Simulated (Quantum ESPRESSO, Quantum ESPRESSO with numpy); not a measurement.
# ZnSe (Stilleite): strain of the first free axis against imposed strain, fitted and tested on a withheld row

System: ZnSe (Stilleite), 1 Zn and 1 Se in the cell. From the study “ZnSe (Stilleite) under biaxial strain, [110] free”.

Method: DFT PBE, spin-orbit coupling, plane waves, PseudoDojo fully relativistic norm-conserving pseudopotentials, table fr-pbe-0.4-standard (Quantum ESPRESSO 7.5). Settings shared by all rows: cutoff 86 Ry, 6×6×6 k-mesh. Under compression the gap changes by +7 meV for each per cent of compression (line through 5 points, worst residual 5 meV). Under tension the gap changes by -93 meV for each per cent of tension (line through 5 points, worst residual 4 meV). Semilocal functionals usually give gaps that are too small, and light masses that are too light along with them.

In-plane strain imposed, axis [110] free.

The table, with one value held back:

| imposed strain | strain of the first free axis |
| --- | --- |
| -0.03 | 0.02409 |
| -0.02 | 0.01560 |
| -0.01 | ? |
| -0.005 | 0.00376 |
| 0 | 0.00000 |
| 0.005 | -0.00341 |
| 0.01 | -0.00681 |
| 0.02 | -0.01323 |
| 0.03 | -0.01899 |

**Question.** Fit the rows given and predict the strain of the first free axis at imposed strain = -0.01.

**Law.** Within linear elasticity a free axis answers in proportion to the imposed strain x; a constant takes up the residual stress of the start and a quadratic term the anharmonic part. In symbols, η = c0 + c1 x + c2 x².

**Fit.** Least squares on 8 rows gives c0 = 7.9226e-5, c1 = -0.718725 and c2 = 2.75034.

| imposed strain | computed | fit | computed − fit |
| --- | --- | --- | --- |
| -0.03 | 0.02409 | 0.024116 | -0.000026 |
| -0.02 | 0.01560 | 0.015554 | 0.000046 |
| -0.005 | 0.00376 | 0.003742 | 0.000018 |
| 0 | 0.00000 | 0.000079 | -0.000079 |
| 0.005 | -0.00341 | -0.003446 | 0.000036 |
| 0.01 | -0.00681 | -0.006833 | 0.000023 |
| 0.02 | -0.01323 | -0.013195 | -0.000035 |
| 0.03 | -0.01899 | -0.019007 | 0.000017 |

The ratio is c1 = -0.719.

**Prediction.** At imposed strain = -0.01 the law predicts 0.007542. The computed value is 0.00756, 0.000018 above the prediction (0.2 % of it). The row lies between fitted rows, so this is an interpolation. The miss is smaller than the rms residual of the fit, 0.000040.

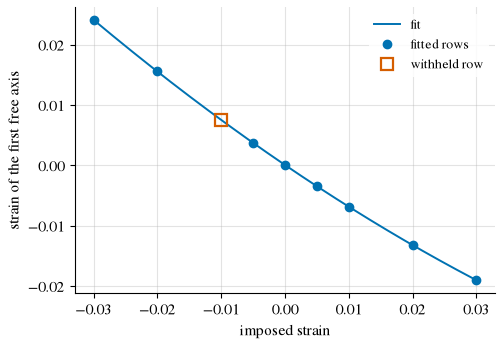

The rows, the fitted law and the withheld row.

Measured cost of this study's runs, whether or not they are used above (Quantum ESPRESSO's pw.x, PBE, spin-orbit, ZnSe, 2 atoms, cutoff 86 Ry), all on 4 MPI ranks of Arm Neoverse V1, shared host:

| run | k-mesh | dense mesh | runs | wall time |
| --- | --- | --- | --- | --- |
| SCF | 6×6×6 | – | 3 | 26 to 36 s each |
| cell relaxation | 6×6×6 | – | 1 | 2.7 min |
| states at fixed density | 12×12×12 | 12×12×12 | 1 | 83 s |
| bands at fixed density | – | – | 18 | 65 s to 2.1 min each |
| relaxation of atoms | 6×6×6 | – | 19 | 5.3 to 6.8 min each |
| states at fixed density | 8×8×8 | 8×8×8 | 8 | 1.8 to 1.9 min each |

Each time is that of one step. Some steps read the files of earlier runs, which need not all be listed here.

[Hosts, paths, dates, database ids (printed as entryN), source tags and the programs' standing remarks are cut or masked in the printed files.]
